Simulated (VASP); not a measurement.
# How the atoms sit in CeO₂

Cerianite (CeO₂), cubic, space group Fm3̄m (No. 225); a = 5.421 Å. Cell and atoms were relaxed with PBEsol+U with D3(BJ) dispersion in VASP.

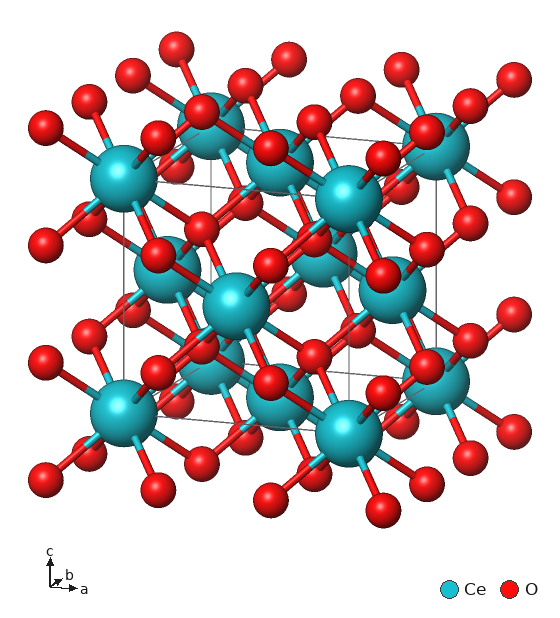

Thin lines mark the conventional cell. Atoms beyond the cell are drawn where they complete the neighbours of those inside.

## Read from the plot

1. By how many O atoms is Ce surrounded, and in which shape?
2. And seen from O: to which atoms is it bound?
3. Which formula do these two numbers give?

## Answers

1. Eight O, at the corners of a regular cube, 2.35 Å away.
2. To four Ce.
3. Each Ce has 8 bonds to O and each O has 4 to Ce, so there are 8/4 = 2 O for each Ce: CeO₂.

Cost of the run (VASP, cell relaxation, PBEsol+U+D3(BJ), spin-polarised, CeO2, 3 atoms, k-mesh 8×8×8, cutoff 520 eV): 2 min of wall time on 2 MPI ranks of Intel Xeon Platinum 8488C (Sapphire Rapids), shared host.
